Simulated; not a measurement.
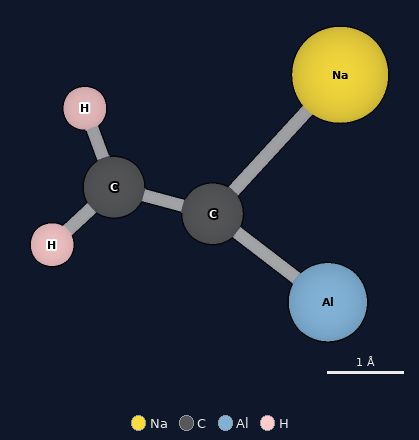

*The input geometry (ball-and-stick view, seen at a tilt). Sticks mark near contacts.*

Bond lengths as drawn: Al–C 1.92 Å, C–C 1.34 Å, C–H 1.11 Å and C–Na 2.49 Å.

**Geometry relaxation, with input and output: C2H2AlNa**

System: C2H2AlNa.
Method: RKS PBE0-D4/def2-TZVP.

### The input
```yaml
crystal:
  periodic: [false, false, false]
  atoms:
    - {symbol: Na, position_ang: [-0.553793, -1.874432, -1.830625]}
    - {symbol: C, position_ang: [0.392622, 0.678954, 0.083189]}
    - {symbol: C, position_ang: [-0.339137, -0.443251, 0.195383]}
    - {symbol: Al, position_ang: [-1.439867, -1.763293, 1.045581]}
    - {symbol: H, position_ang: [0.910170, 1.020051, -0.840751]}
    - {symbol: H, position_ang: [0.538514, 1.374235, 0.940756]}
basis:
  gaussian: {orbitals: def2-TZVP}
hamiltonian: {xc: pbe0, dispersion: d4}
relax: {f_tol: 0.005, max_steps: 200}
```

Machine: 2 threads of Arm Neoverse V1, 23 GiB of memory available, shared host.

Launch command:
```bash
dft run in.yaml --threads 2 --pin off --events-out ev --progress --plain --max-ram 4352MiB
```

### What the program printed
```
Functional definition: PBE0
  name "PBE0"
  cite "Adamo & Barone, J. Chem. Phys. 110, 6158 (1999) doi:10.1063/1.478522"
  cite "Perdew, Burke & Ernzerhof, Phys. Rev. Lett. 77, 3865 (1996) doi:10.1103/PhysRevLett.77.3865"
  parent pbe
  parameter a = 0.25
  parameter kappa = 0.804
  parameter beta = 0.06672455060314922
  exchange = (1 - a)*pbe_x(kappa = kappa, mu = beta*pi^2/3) + a*exact_x
  correlation = pbe_c(beta = beta)
1013 factors; their error is unknown
mean field evaluation 1: about -13097.3003 eV, gradient 6.5e1 eV
mean field evaluation 2: about -12979.6479 eV, gradient 1.5e2 eV
mean field evaluation 4: about -13108.8027 eV, gradient 1.8e1 eV
mean field evaluation 8: about -13109.7701 eV, gradient 7.4e-2 eV
mean field evaluation 16: about -13109.8080 eV, gradient 4.7e-5 eV
mean field -13109.80802334 eV, -481.7765587108 hartree, gradient 4.7e-5 eV, S^2 0.000000; 0 other end points of the search recorded, 0 dependent functions left out
the calculation of the forces begins
reference -13109.80805697 eV, -481.7765599465 hartree; 19, 19 occupied and 124, 124 virtual orbitals, 1013 factors
relax step   1: F+E_penalty+E_count = -13109.91996836 eV  Δ(F+E_penalty+E_count) = +0.000e0 eV  max|allowed force component| = 5.314e-1 eV/Å  Δτ_max = 0.0000 Å  (29 SCF iters, accepted)
these checks for a lower state are left out or cut short: starts, cluster_reference, orbital_swaps, neighbouring_geometries, increment
1013 factors; their error is unknown
mean field -13109.83240034 eV, -481.7774545488 hartree, gradient 1.2e-5 eV, S^2 0.000000; 0 other end points of the search recorded, 0 dependent functions left out
the calculation of the forces begins
reference -13109.83243398 eV, -481.7774557851 hartree; 19, 19 occupied and 124, 124 virtual orbitals, 1013 factors
relax step   2: F+E_penalty+E_count = -13109.94493019 eV  Δ(F+E_penalty+E_count) = -2.496e-2 eV  max|allowed force component| = 1.282e-1 eV/Å  Δτ_max = 0.0398 Å  (34 SCF iters, accepted)
these checks for a lower state are left out or cut short: starts, cluster_reference, orbital_swaps, neighbouring_geometries, increment
1013 factors; their error is unknown
mean field -13109.83467444 eV, -481.7775381204 hartree, gradient 1.2e-5 eV, S^2 0.000000; 0 other end points of the search recorded, 0 dependent functions left out
the calculation of the forces begins
reference -13109.83470815 eV, -481.7775393594 hartree; 19, 19 occupied and 124, 124 virtual orbitals, 1013 factors
relax step   3: F+E_penalty+E_count = -13109.94737274 eV  Δ(F+E_penalty+E_count) = -2.443e-3 eV  max|allowed force component| = 3.887e-2 eV/Å  Δτ_max = 0.0097 Å  (34 SCF iters, accepted)
these checks for a lower state are left out or cut short: starts, cluster_reference, orbital_swaps, neighbouring_geometries, increment
1013 factors; their error is unknown
mean field evaluation 32: about -13109.7956 eV, gradient 6.9e-1 eV
mean field -13109.83430899 eV, -481.7775246905 hartree, gradient 1.2e-5 eV, S^2 0.000000; 0 other end points of the search recorded, 0 dependent functions left out
the calculation of the forces begins
reference -13109.83434270 eV, -481.7775259293 hartree; 19, 19 occupied and 124, 124 virtual orbitals, 1013 factors
relax step   4: F+E_penalty+E_count = -13109.94697094 eV  Δ(F+E_penalty+E_count) = +4.018e-4 eV  max|allowed force component| = 9.085e-2 eV/Å  Δτ_max = 0.0090 Å  (35 SCF iters, rejected (line search))
these checks for a lower state are left out or cut short: starts, cluster_reference, orbital_swaps, neighbouring_geometries, increment
1013 factors; their error is unknown
mean field -13109.83489491 eV, -481.7775462225 hartree, gradient 1.2e-5 eV, S^2 0.000000; 0 other end points of the search recorded, 0 dependent functions left out
the calculation of the forces begins
reference -13109.83492863 eV, -481.7775474619 hartree; 19, 19 occupied and 124, 124 virtual orbitals, 1013 factors
relax step   5: F+E_penalty+E_count = -13109.94756055 eV  Δ(F+E_penalty+E_count) = -1.878e-4 eV  max|allowed force component| = 1.269e-2 eV/Å  Δτ_max = 0.0045 Å  (35 SCF iters, accepted)
these checks for a lower state are left out or cut short: starts, cluster_reference, orbital_swaps, neighbouring_geometries, increment
1013 factors; their error is unknown
mean field -13109.83499251 eV, -481.7775498095 hartree, gradient 1.2e-5 eV, S^2 0.000000; 0 other end points of the search recorded, 0 dependent functions left out
the calculation of the forces begins
reference -13109.83502626 eV, -481.7775510496 hartree; 19, 19 occupied and 124, 124 virtual orbitals, 1013 factors
relax step   6: F+E_penalty+E_count = -13109.94762914 eV  Δ(F+E_penalty+E_count) = -6.859e-5 eV  max|allowed force component| = 2.116e-3 eV/Å  Δτ_max = 0.0046 Å  (36 SCF iters, accepted)
1013 factors; their error is unknown
mean field evaluation 64: about -13109.6699 eV, gradient 6.7e0 eV
```

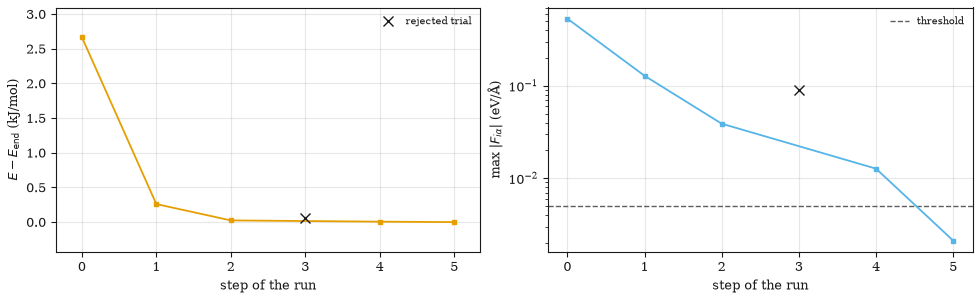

*Progress of the relaxation, step by step (the first geometry is step 0 here and step 1 in the log).*

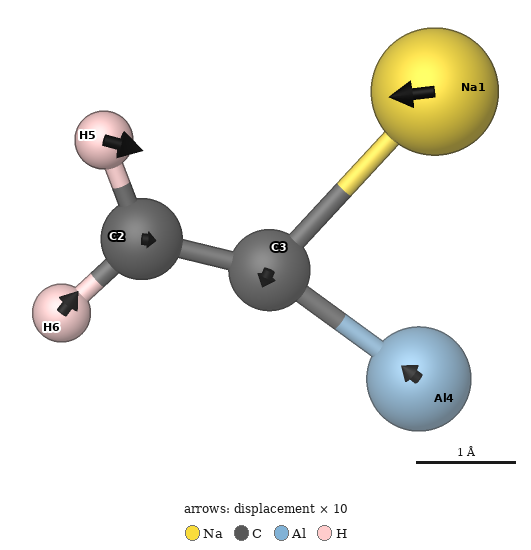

*The starting structure with the displacements as black arrows, magnified 10 times (ball-and-stick view, seen at a tilt). The two geometries are laid on each other by the best rigid fit.*

Na1 moves most after the best rigid fit: 0.048 Å. Largest moves by element: Na 0.048 Å, H 0.042 Å, Al 0.023 Å, C 0.020 Å. Distances before and after: C3–Al4 1.918 → 1.889 Å, C2–H6 1.114 → 1.095 Å, C2–H5 1.113 → 1.095 Å, C2–C3 1.344 → 1.327 Å. Over 5 geometry steps the energy falls by 2.67 kJ/mol. Largest force component: 0.53 eV/Å at the start, 0.0021 eV/Å at the end. The line search rejected the trial step at point 3 (counted from 0) and went back. (Atoms are counted from 1 in the order of the input.)

```
mean field -13109.83499251 eV, -481.7775498095 hartree, gradient 1.2e-5 eV, S^2 0.000000; 1 other end points of the search recorded, 0 dependent functions left out
the calculation of the forces begins
reference -13109.83502626 eV, -481.7775510496 hartree; 19, 19 occupied and 124, 124 virtual orbitals, 1013 factors
Total energy: -13109.94766289 eV, -481.7816903694 hartree
Atom 0 at    -0.533012    -1.833682    -1.817853 Å, force     0.000122    -0.000101    -0.000106 eV/Å
Atom 1 at     0.384617     0.665800     0.082627 Å, force    -0.000875    -0.000667     0.000936 eV/Å
Atom 2 at    -0.341790    -0.436941     0.213843 Å, force     0.001138     0.001270    -0.001476 eV/Å
Atom 3 at    -1.426186    -1.747632     1.035006 Å, force    -0.001108    -0.001679     0.000125 eV/Å
Atom 4 at     0.887410     0.984953    -0.836165 Å, force    -0.001191    -0.000941     0.001508 eV/Å
Atom 5 at     0.537470     1.359766     0.916076 Å, force     0.001913     0.002116    -0.000986 eV/Å
Dipole moment:     0.313249    -0.156122    -1.236026 e Å
```

### Trajectory as extended XYZ (Å, eV, eV/Å), 6 frames, from step=1 to step=6
```
6
Properties=species:S:1:pos:R:3:forces:R:3 step=1 energy=-13109.91997
Na   -0.5538   -1.8744   -1.8306    0.0110   0.0430   0.0472
C     0.3926    0.6790    0.0832   -0.2016  -0.2972   0.0534
C    -0.3391   -0.4433    0.1954    0.2986   0.5314   0.0882
Al   -1.4399   -1.7633    1.0456    0.2559   0.3024  -0.2053
H     0.9102    1.0201   -0.8408   -0.2778  -0.2008   0.4634
H     0.5385    1.3742    0.9408   -0.0861  -0.3788  -0.4470
6
Properties=species:S:1:pos:R:3:forces:R:3 step=2 energy=-13109.94493
Na   -0.5361   -1.8404   -1.8202    0.0003  -0.0016  -0.0039
C     0.3862    0.6675    0.0807   -0.0087  -0.0174  -0.0010
C    -0.3395   -0.4410    0.2001   -0.0106   0.0405   0.1043
Al   -1.4309   -1.7488    1.0459    0.1121   0.1271  -0.0996
H     0.8945    0.9966   -0.8371   -0.0723  -0.0475   0.1282
H     0.5343    1.3583    0.9241   -0.0208  -0.1011  -0.1279
6
Properties=species:S:1:pos:R:3:forces:R:3 step=3 energy=-13109.94737
Na   -0.5329   -1.8355   -1.8206   -0.0025  -0.0031   0.0020
C     0.3852    0.6644    0.0821   -0.0025   0.0110  -0.0203
C    -0.3404   -0.4396    0.2057   -0.0145  -0.0097   0.0389
Al   -1.4258   -1.7420    1.0421    0.0081   0.0006  -0.0224
H     0.8885    0.9896   -0.8341    0.0065  -0.0017  -0.0051
H     0.5339    1.3554    0.9184    0.0050   0.0029   0.0070
6
Properties=species:S:1:pos:R:3:forces:R:3 step=4 energy=-13109.94697 accepted=F
Na   -0.5356   -1.8367   -1.8183    0.0003  -0.0031  -0.0057
C     0.3782    0.6698    0.0802    0.0908  -0.0545   0.0152
C    -0.3414   -0.4378    0.2073   -0.0294   0.0228   0.0135
Al   -1.4226   -1.7450    1.0379   -0.0067  -0.0108  -0.0034
H     0.8936    0.9861   -0.8322   -0.0277   0.0203  -0.0193
H     0.5363    1.3559    0.9187   -0.0274   0.0254  -0.0003
6
Properties=species:S:1:pos:R:3:forces:R:3 step=5 energy=-13109.94756
Na   -0.5329   -1.8349   -1.8192   -0.0013  -0.0012   0.0016
C     0.3848    0.6653    0.0820   -0.0042   0.0004  -0.0005
C    -0.3412   -0.4381    0.2099   -0.0057  -0.0044   0.0127
Al   -1.4260   -1.7447    1.0386    0.0035  -0.0005  -0.0110
H     0.8881    0.9877   -0.8352    0.0025  -0.0013  -0.0047
H     0.5356    1.3569    0.9175    0.0052   0.0070   0.0019
6
Properties=species:S:1:pos:R:3:forces:R:3 step=6 energy=-13109.94763
Na   -0.5330   -1.8337   -1.8179    0.0001  -0.0001  -0.0001
C     0.3846    0.6658    0.0826   -0.0009  -0.0007   0.0009
C    -0.3418   -0.4369    0.2138    0.0011   0.0013  -0.0015
Al   -1.4262   -1.7476    1.0350   -0.0011  -0.0017   0.0001
H     0.8874    0.9850   -0.8362   -0.0012  -0.0009   0.0015
H     0.5375    1.3598    0.9161    0.0019   0.0021  -0.0010
```

### Key numbers

```csv
quantity,value
outcome,converged
total energy,−13109.9477 eV
mean-field energy,−13109.8350 eV
dispersion energy,−0.1126 eV
SCF solution under orbital rotations,stable
largest force (length of the vector) at the end,0.003 eV/Å
dipole moment,6.17 D
wall time,22 s (CPU time 43 s)
peak memory,0.29 GiB
```
